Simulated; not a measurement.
Geometry relaxation, with input and output: Ta4S6O (part 1 of 3)

The run: geometry relaxation of Ta4S6O (defect cell, 11 atoms in the cell). Method and program: DFT PBE+D3(BJ), scalar-relativistic, plane waves, PAW, no spin polarisation.

The structure derives from a Materials Project entry. It belongs to a series of runs on one base structure; here: O after trading places with the vacancy, charge +0, atoms relaxed.

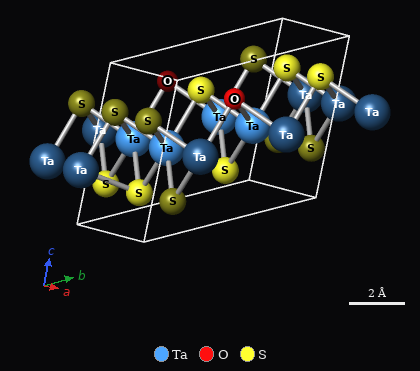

*The input geometry (ball-and-stick view of the cell of the calculation, seen slightly off an axis; neighbours outside the cell are drawn fainter). An atom can appear more than once, as a periodic image.*

Near neighbours in the periodic cell (some may lie outside the picture): Ta has 6 S at 2.47 Å; Ta has 1 O at 2.47 Å and 4 S at 2.47 Å; O has 3 Ta at 2.47 Å; S has 3 Ta at 2.47 Å.

**The input**
```yaml
crystal:
  lattice:
    - [3.3002482201, -5.7161975948, 0.0]
    - [6.6004964401, 0.0, 0.0]
    - [3.3002482201, -1.9053991983, 5.9600509472]
  atoms:
    - { symbol: Ta, position: [0.6666696829, 0.1666696829, 0.4999909512] }
    - { symbol: Ta, position: [0.1666696829, 0.1666696829, 0.4999909512] }
    - { symbol: Ta, position: [0.6666696829, 0.6666696829, 0.4999909512] }
    - { symbol: Ta, position: [0.1666696829, 0.6666696829, 0.4999909512] }
    - { symbol: O, position: [-0.0874816993, 0.4125183007, 0.762445098] }
    - { symbol: S, position: [0.5878120164, 0.5878120164, 0.2365639507] }
    - { symbol: S, position: [0.0878120164, 0.0878120164, 0.2365639507] }
    - { symbol: S, position: [0.5878120164, 0.0878120164, 0.2365639507] }
    - { symbol: S, position: [0.4125183007, 0.4125183007, 0.762445098] }
    - { symbol: S, position: [0.9125183007, 0.9125183007, 0.762445098] }
    - { symbol: S, position: [0.4125183007, 0.9125183007, 0.762445098] }
basis:
  ecutwfc: 420
  xc_grid: 2
kpoints:
  mp_grid: { grid: [4, 4, 4], shift: [0.0, 0.0, 0.0] }
hamiltonian:
  xc: pbe
  dispersion: d3bj
scf:
  occupations: { method: gaussian, width: 0.1 }
output:
  forces: true
  stress: false
  eigenvalues: true
  write_density: true
  write_potential: true
  elf: true
  volumetric_format: npy
relax:
  adjacent_minimum: "off"
  f_tol: 0.02
  max_steps: 60
```

Machine: 4 threads of Intel Xeon (Granite Rapids), 16 GiB of memory available, shared host.

Launch command:
```bash
dft run input.yaml --threads 4 --pin off --max-ram 8192MiB --backend cpu --events-out ev --progress --plain --runs-dir out
```

**Log**
```
Engine: dft, x86_64-unknown-linux-gnu
Pseudopotentials: kind: paw
Pseudopotential: Ta, paw, valence charge 13, recommended cutoff 420 eV (normal), Ta.paw
Pseudopotential: O, paw, valence charge 6, recommended cutoff 420 eV (normal), O.paw
Pseudopotential: S, paw, valence charge 6, recommended cutoff 420 eV (normal), S.paw
Functional definition: PBE
  parameter kappa = 0.804
  parameter beta = 0.06672455060314922
  exchange = pbe_x(kappa = kappa, mu = beta*pi^2/3)
  correlation = pbe_c(beta = beta)
Crystal: 11 atoms, lattice volume = 224.871 Å³
Basis set: ecut = 420 eV, 4363 PW (Γ), exchange–correlation on 90×90×96 points (8 copies of the dense FFT grid, shifted against one another)
Bands: 58, of which v1, the nominal top of the filled ones, is band 47 counted from 1 (46 counted from 0)
Symmetry: 6 space group operations
Space group: R3m (ITA 160), of the structure as read, at distance tolerance 6.1e-5 Å
k-points: 13 of 64 (time reversal used)
Non-local potential: Ta, projectors of the file, l = 0: 3, l = 1: 2, l = 2: 2, l = 3: 1
Non-local potential: O, projectors of the file, l = 0: 2, l = 1: 2, l = 2: 1
Non-local potential: S, projectors of the file, l = 0: 2, l = 1: 2, l = 2: 2
PAW form: soft (Blöchl's): semilocal exchange-correlation on the pseudo side does not see the compensation charge
PAW one-centre angular grid: Ta, 590 points (default); XC on 64 Gauss nodes
PAW one-centre angular grid: O, 110 points (default); XC on 64 Gauss nodes
PAW one-centre angular grid: S, 110 points (default); XC on 64 Gauss nodes
Initial density: superposition of atomic densities (neutral atoms: chi_scale 0, normalization atom), corrected by the library's trained network
Initial wavefunctions: pseudopotential atomic-orbital guess
Functional: x = pbe(κ = 0.804, μ = 0.2195149727645171), c = pbe(β = 0.06672455060314922)
SCF iter   1: F=—  HF=-45719.582222 eV  |F-HF|=—  |Δ(HF+E_count)|=         —  Δρ=6.42e-3  dr2=1.66e-1  ethr=1.77e-3  ⟨swp⟩=6.2  Hψ=3054  notcnv=0
preconditioner: auto → LDOS  [metal: Δε(μ)=0.028 eV  Ē_g=7.695 eV  σ=0.100 eV  W_gap=0.16  n_scr=58 (ndim 8)  ℏωp=19.5 eV  f_vac=0.046  D(μ)=11.58/eV (n_scr^D=118)  β→1.0]
SCF iter   2: F=—  HF=-45719.580096 eV  |F-HF|=—  |Δ(HF+E_count)|=   2.13e-3  Δρ=3.30e-3  dr2=5.34e-2  ethr=1.77e-4  ⟨swp⟩=2.2  Hψ=1282  notcnv=0  defer=6
SCF iter   3: F=—  HF=-45719.576468 eV  |F-HF|=—  |Δ(HF+E_count)|=   3.63e-3  Δρ=1.80e-3  dr2=2.11e-2  ethr=5.68e-5  ⟨swp⟩=2.0  Hψ=1111  notcnv=0  defer=6
SCF iter   4: F=—  HF=-45719.573029 eV  |F-HF|=—  |Δ(HF+E_count)|=   3.44e-3  Δρ=7.15e-4  dr2=3.18e-3  ethr=2.24e-5  ⟨swp⟩=2.0  Hψ=1026  notcnv=0  defer=6
SCF iter   5: F=—  HF=-45719.572573 eV  |F-HF|=—  |Δ(HF+E_count)|=   4.56e-4  Δρ=2.70e-4  dr2=3.58e-4  ethr=3.39e-6  ⟨swp⟩=1.5  Hψ=763  notcnv=0  defer=4
SCF iter   6: F=—  HF=-45719.572556 eV  |F-HF|=—  |Δ(HF+E_count)|=   1.70e-5  Δρ=7.31e-5  dr2=2.48e-5  ethr=3.81e-7  ⟨swp⟩=2.1  Hψ=991  notcnv=0  defer=4
SCF iter   7: F=-45719.572555 eV  HF=-45719.572557 eV  |F-HF|=1.82e-6  |Δ(HF+E_count)|=   5.69e-7  Δρ=2.58e-5  dr2=3.01e-6  ethr=1.06e-8  ⟨swp⟩=17.5  Hψ=6930  notcnv=0
SCF 1 converged in 7 iterations: F = -45719.572555 eV  dr2 = 3.01e-6
  greatest PAW one-centre occupation: 0.999 electrons in one spin orbital (limit 2), on the Ta atom at site 0 (counted from 0), in its partial waves of l = 0
relax step   1: F+E_penalty+E_count = -45719.57255495 eV  Δ(F+E_penalty+E_count) = +0.000e0 eV  max|allowed force component| = 4.435e0 eV/Å  Δτ_max = 0.0000 Å  (7 SCF iters, dr2 threshold 1.00e-5 eV, accepted)
Initial density: handed on by an earlier stage of this run
Initial wavefunctions: those handed on with the density
iter 1 solved again at ethr=4.83e-4 eV; its pass at ethr=3.10e-3 eV (dr2=4.54e-1 eV) is discarded
SCF iter   1: F=—  HF=-45720.860820 eV  |F-HF|=—  |Δ(HF+E_count)|=         —  Δρ=1.40e-2  dr2=4.36e-1  ethr=4.83e-4  ⟨swp⟩=1.2  Hψ=2637  notcnv=0  defer=31
preconditioner: auto → LDOS  [metal: Δε(μ)=0.017 eV  Ē_g=7.913 eV  σ=0.100 eV  W_gap=0.10  n_scr=58 (ndim 8)  ℏωp=19.5 eV  f_vac=0.052  D(μ)=12.83/eV (n_scr^D=120)  β→1.0]
SCF iter   2: F=—  HF=-45720.804255 eV  |F-HF|=—  |Δ(HF+E_count)|=   5.66e-2  Δρ=6.44e-3  dr2=1.46e-1  ethr=4.64e-4  ⟨swp⟩=2.8  Hψ=1239  notcnv=0  defer=31
SCF iter   3: F=—  HF=-45720.775844 eV  |F-HF|=—  |Δ(HF+E_count)|=   2.84e-2  Δρ=2.37e-3  dr2=3.96e-2  ethr=1.56e-4  ⟨swp⟩=2.0  Hψ=1259  notcnv=0  defer=31
SCF iter   4: F=—  HF=-45720.770680 eV  |F-HF|=—  |Δ(HF+E_count)|=   5.16e-3  Δρ=1.02e-3  dr2=6.43e-3  ethr=4.22e-5  ⟨swp⟩=2.5  Hψ=993  notcnv=0  defer=36
SCF iter   5: F=—  HF=-45720.770310 eV  |F-HF|=—  |Δ(HF+E_count)|=   3.70e-4  Δρ=6.23e-4  dr2=1.74e-3  ethr=6.84e-6  ⟨swp⟩=1.0  Hψ=712  notcnv=0  defer=36
SCF iter   6: F=—  HF=-45720.770170 eV  |F-HF|=—  |Δ(HF+E_count)|=   1.40e-4  Δρ=2.81e-4  dr2=3.32e-4  ethr=1.85e-6  ⟨swp⟩=2.1  Hψ=847  notcnv=0  defer=36
SCF iter   7: F=—  HF=-45720.770156 eV  |F-HF|=—  |Δ(HF+E_count)|=   1.38e-5  Δρ=1.13e-4  dr2=4.79e-5  ethr=1.06e-7  ⟨swp⟩=18.7  Hψ=7298  notcnv=0
SCF iter   8: F=-45720.770143 eV  HF=-45720.770154 eV  |F-HF|=1.03e-5  |Δ(HF+E_count)|=   2.65e-6  Δρ=6.35e-5  dr2=1.27e-5  ethr=5.10e-8  ⟨swp⟩=13.0  Hψ=6715  notcnv=0
SCF 2 converged in 8 iterations: F = -45720.770143 eV  dr2 = 1.27e-5
  Residual-converged pass: ⟨swp⟩=1.0  Hψ=806  notcnv=0  max |occ|·‖R‖ = 7.0e-9 eV (tolerance 1.0e-8 eV)  dr2=1.27e-5  dr2_onsite=3.18e-7  max |Δocc| = 1.5e-10
relax step   2: F+E_penalty+E_count = -45720.77014348 eV  Δ(F+E_penalty+E_count) = -1.198e0 eV  max|allowed force component| = 3.774e0 eV/Å  Δτ_max = 0.1950 Å  (8 SCF iters, dr2 threshold 1.00e-4 eV, accepted)
iter 1 solved again at ethr=4.54e-4 eV; its pass at ethr=3.10e-3 eV (dr2=4.27e-1 eV) is discarded
SCF iter   1: F=—  HF=-45721.663944 eV  |F-HF|=—  |Δ(HF+E_count)|=         —  Δρ=1.32e-2  dr2=4.09e-1  ethr=4.54e-4  ⟨swp⟩=1.0  Hψ=2636  notcnv=0  defer=37
preconditioner: auto → LDOS  [metal: Δε(μ)=0.023 eV  Ē_g=8.120 eV  σ=0.100 eV  W_gap=0.13  n_scr=58 (ndim 8)  ℏωp=19.5 eV  f_vac=0.063  D(μ)=9.24/eV (n_scr^D=70)  β→1.0]
SCF iter   2: F=—  HF=-45721.622350 eV  |F-HF|=—  |Δ(HF+E_count)|=   4.16e-2  Δρ=6.40e-3  dr2=1.52e-1  ethr=4.35e-4  ⟨swp⟩=2.7  Hψ=1218  notcnv=0  defer=37
SCF iter   3: F=—  HF=-45721.590610 eV  |F-HF|=—  |Δ(HF+E_count)|=   3.17e-2  Δρ=1.81e-3  dr2=2.33e-2  ethr=1.62e-4  ⟨swp⟩=2.1  Hψ=1101  notcnv=0  defer=37
SCF iter   4: F=—  HF=-45721.587593 eV  |F-HF|=—  |Δ(HF+E_count)|=   3.02e-3  Δρ=8.01e-4  dr2=3.74e-3  ethr=2.48e-5  ⟨swp⟩=2.2  Hψ=1018  notcnv=0  defer=42
SCF iter   5: F=—  HF=-45721.587352 eV  |F-HF|=—  |Δ(HF+E_count)|=   2.42e-4  Δρ=3.72e-4  dr2=7.40e-4  ethr=3.98e-6  ⟨swp⟩=2.0  Hψ=765  notcnv=0  defer=42
SCF iter   6: F=—  HF=-45721.587287 eV  |F-HF|=—  |Δ(HF+E_count)|=   6.50e-5  Δρ=1.37e-4  dr2=6.99e-5  ethr=1.06e-7  ⟨swp⟩=19.2  Hψ=7722  notcnv=0
SCF iter   7: F=-45721.587291 eV  HF=-45721.587292 eV  |F-HF|=1.84e-6  |Δ(HF+E_count)|=   5.63e-6  Δρ=3.68e-5  dr2=4.69e-6  ethr=7.44e-8  ⟨swp⟩=13.6  Hψ=7560  notcnv=0
SCF 3 converged in 7 iterations: F = -45721.587291 eV  dr2 = 4.69e-6
relax step   3: F+E_penalty+E_count = -45721.58729051 eV  Δ(F+E_penalty+E_count) = -8.171e-1 eV  max|allowed force component| = 2.346e0 eV/Å  Δτ_max = 0.1996 Å  (7 SCF iters, dr2 threshold 1.00e-4 eV, accepted)
iter 1 solved again at ethr=8.00e-4 eV; its pass at ethr=3.10e-3 eV (dr2=7.52e-1 eV) is discarded
SCF iter   1: F=—  HF=-45722.241533 eV  |F-HF|=—  |Δ(HF+E_count)|=         —  Δρ=1.30e-2  dr2=7.49e-1  ethr=8.00e-4  ⟨swp⟩=1.3  Hψ=2610  notcnv=0  defer=42
preconditioner: auto → LDOS  [metal: Δε(μ)=0.055 eV  Ē_g=8.302 eV  σ=0.100 eV  W_gap=0.29  n_scr=58 (ndim 8)  ℏωp=19.5 eV  f_vac=0.069  D(μ)=7.81/eV (n_scr^D=58)  β→1.0]
SCF iter   2: F=—  HF=-45722.145652 eV  |F-HF|=—  |Δ(HF+E_count)|=   9.59e-2  Δρ=8.09e-3  dr2=3.31e-1  ethr=7.97e-4  ⟨swp⟩=3.0  Hψ=1398  notcnv=0  defer=42
SCF iter   3: F=—  HF=-45722.090278 eV  |F-HF|=—  |Δ(HF+E_count)|=   5.54e-2  Δρ=2.71e-3  dr2=5.05e-2  ethr=3.53e-4  ⟨swp⟩=2.7  Hψ=1502  notcnv=0  defer=62
SCF iter   4: F=—  HF=-45722.080330 eV  |F-HF|=—  |Δ(HF+E_count)|=   9.95e-3  Δρ=1.00e-3  dr2=6.62e-3  ethr=5.37e-5  ⟨swp⟩=2.0  Hψ=979  notcnv=0  defer=62
SCF iter   5: F=—  HF=-45722.079483 eV  |F-HF|=—  |Δ(HF+E_count)|=   8.47e-4  Δρ=3.03e-4  dr2=2.95e-4  ethr=7.04e-6  ⟨swp⟩=2.0  Hψ=1008  notcnv=0  defer=62
SCF iter   6: F=-45722.079488 eV  HF=-45722.079507 eV  |F-HF|=1.84e-5  |Δ(HF+E_count)|=   2.37e-5  Δρ=8.59e-5  dr2=3.35e-5  ethr=1.06e-7  ⟨swp⟩=18.0  Hψ=7636  notcnv=0
SCF 4 converged in 6 iterations: F = -45722.079488 eV  dr2 = 3.35e-5
relax step   4: F+E_penalty+E_count = -45722.07948816 eV  Δ(F+E_penalty+E_count) = -4.922e-1 eV  max|allowed force component| = 1.674e0 eV/Å  Δτ_max = 0.1953 Å  (6 SCF iters, dr2 threshold 1.00e-4 eV, accepted)
iter 1 solved again at ethr=6.96e-4 eV; its pass at ethr=3.10e-3 eV (dr2=6.55e-1 eV) is discarded
SCF iter   1: F=—  HF=-45722.674280 eV  |F-HF|=—  |Δ(HF+E_count)|=         —  Δρ=1.26e-2  dr2=6.72e-1  ethr=6.96e-4  ⟨swp⟩=1.0  Hψ=2694  notcnv=0  defer=52
preconditioner: auto → LDOS  [metal: Δε(μ)=0.016 eV  Ē_g=8.378 eV  σ=0.100 eV  W_gap=0.09  n_scr=58 (ndim 8)  ℏωp=19.5 eV  f_vac=0.074  D(μ)=5.18/eV (n_scr^D=26)  β→1.0]
SCF iter   2: F=—  HF=-45722.592835 eV  |F-HF|=—  |Δ(HF+E_count)|=   8.14e-2  Δρ=8.15e-3  dr2=3.42e-1  ethr=6.96e-4  ⟨swp⟩=3.0  Hψ=1378  notcnv=0  defer=52
SCF iter   3: F=—  HF=-45722.519580 eV  |F-HF|=—  |Δ(HF+E_count)|=   7.33e-2  Δρ=1.81e-3  dr2=2.11e-2  ethr=3.64e-4  ⟨swp⟩=3.0  Hψ=1542  notcnv=0  defer=70
SCF iter   4: F=—  HF=-45722.515568 eV  |F-HF|=—  |Δ(HF+E_count)|=   4.01e-3  Δρ=6.07e-4  dr2=1.78e-3  ethr=2.25e-5  ⟨swp⟩=2.0  Hψ=999  notcnv=0  defer=70
SCF iter   5: F=—  HF=-45722.515563 eV  |F-HF|=—  |Δ(HF+E_count)|=   5.91e-6  Δρ=1.94e-4  dr2=1.01e-4  ethr=1.90e-6  ⟨swp⟩=2.0  Hψ=1042  notcnv=0  defer=70
SCF iter   6: F=-45722.515625 eV  HF=-45722.515624 eV  |F-HF|=1.32e-6  |Δ(HF+E_count)|=   6.13e-5  Δρ=5.27e-5  dr2=1.07e-5  ethr=1.06e-7  ⟨swp⟩=17.3  Hψ=7446  notcnv=0
SCF 5 converged in 6 iterations: F = -45722.515625 eV  dr2 = 1.07e-5
relax step   5: F+E_penalty+E_count = -45722.51562519 eV  Δ(F+E_penalty+E_count) = -4.361e-1 eV  max|allowed force component| = 1.330e0 eV/Å  Δτ_max = 0.1926 Å  (6 SCF iters, dr2 threshold 1.00e-4 eV, accepted)
iter 1 solved again at ethr=3.58e-4 eV; its pass at ethr=3.10e-3 eV (dr2=3.36e-1 eV) is discarded
SCF iter   1: F=—  HF=-45722.858486 eV  |F-HF|=—  |Δ(HF+E_count)|=         —  Δρ=1.01e-2  dr2=3.48e-1  ethr=3.58e-4  ⟨swp⟩=1.1  Hψ=2639  notcnv=0  defer=50
preconditioner: auto → LDOS  [metal: Δε(μ)=0.054 eV  Ē_g=7.893 eV  σ=0.100 eV  W_gap=0.30  n_scr=58 (ndim 8)  ℏωp=19.2 eV  f_vac=0.080  D(μ)=3.88/eV (n_scr^D=14)  β→1.0]
SCF iter   2: F=—  HF=-45722.835277 eV  |F-HF|=—  |Δ(HF+E_count)|=   2.32e-2  Δρ=6.40e-3  dr2=2.27e-1  ethr=3.58e-4  ⟨swp⟩=3.0  Hψ=1393  notcnv=0  defer=50
SCF iter   3: F=—  HF=-45722.780535 eV  |F-HF|=—  |Δ(HF+E_count)|=   5.47e-2  Δρ=1.28e-3  dr2=7.91e-3  ethr=2.42e-4  ⟨swp⟩=2.8  Hψ=1386  notcnv=0  defer=63
SCF iter   4: F=—  HF=-45722.778953 eV  |F-HF|=—  |Δ(HF+E_count)|=   1.58e-3  Δρ=3.97e-4  dr2=6.14e-4  ethr=8.41e-6  ⟨swp⟩=2.0  Hψ=1056  notcnv=0  defer=63
SCF iter   5: F=—  HF=-45722.778916 eV  |F-HF|=—  |Δ(HF+E_count)|=   3.74e-5  Δρ=1.11e-4  dr2=2.21e-5  ethr=1.06e-7  ⟨swp⟩=17.8  Hψ=7835  notcnv=0
SCF iter   6: F=-45722.778931 eV  HF=-45722.778932 eV  |F-HF|=9.48e-7  |Δ(HF+E_count)|=   1.64e-5  Δρ=3.22e-5  dr2=3.37e-6  ethr=2.35e-8  ⟨swp⟩=13.3  Hψ=6776  notcnv=0
SCF 6 converged in 6 iterations: F = -45722.778931 eV  dr2 = 3.37e-6
relax step   6: F+E_penalty+E_count = -45722.77893121 eV  Δ(F+E_penalty+E_count) = -2.633e-1 eV  max|allowed force component| = 6.221e-1 eV/Å  Δτ_max = 0.1950 Å  (6 SCF iters, dr2 threshold 1.00e-4 eV, accepted)
iter 1 solved again at ethr=1.63e-4 eV; its pass at ethr=3.10e-3 eV (dr2=1.53e-1 eV) is discarded
```

Timing: the PBE+D3(BJ) relaxation behind this (11 atoms in its input) needed 26 s of wall time on 4 threads of Intel Xeon 6975P-C (Granite Rapids). The machine was shared, so the time is rough. The program was a development build.
